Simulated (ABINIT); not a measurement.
# CaS: electron bands

Oldhamite (CaS) in the cubic space group Fm3̄m, a = 5.686 Å. The plot shows bands computed with LDA in ABINIT (a plane-wave cutoff of 816 eV). Dots are the computed points. Zero is the top of the valence band.

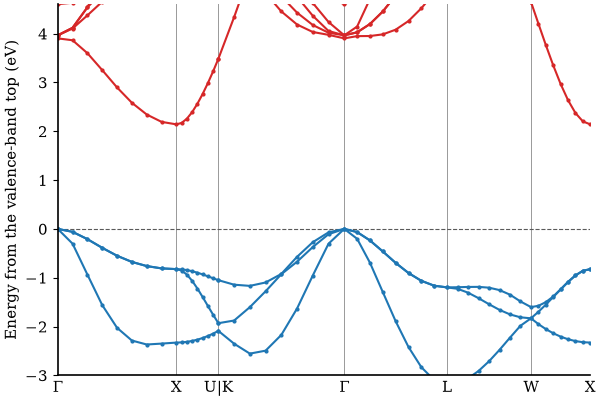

## Read from the plot

1. Where on the path does the valence band peak?
2. Where does the lowest empty state lie?
3. Is the gap on this path direct, and how large is it?

## Answers

1. At Γ.
2. At X.
3. Indirect, 2.14 eV; the smallest vertical gap is 2.96 eV.

Gaps from LDA tend to fall short of measured ones, often by a third or more.

Measured cost of this study's runs, whether or not they are used above (ABINIT, LDA, CaS, 2 atoms, cutoff 30 Ha), all on 1 thread of Arm Neoverse V2, shared host:

| run | k-mesh | wall time |
| --- | --- | --- |
| SCF | 6×6×6 | 13 s |
| bands | – | 29 s |

Each time is that of one step. Some steps read the files of earlier runs, which need not all be listed here.
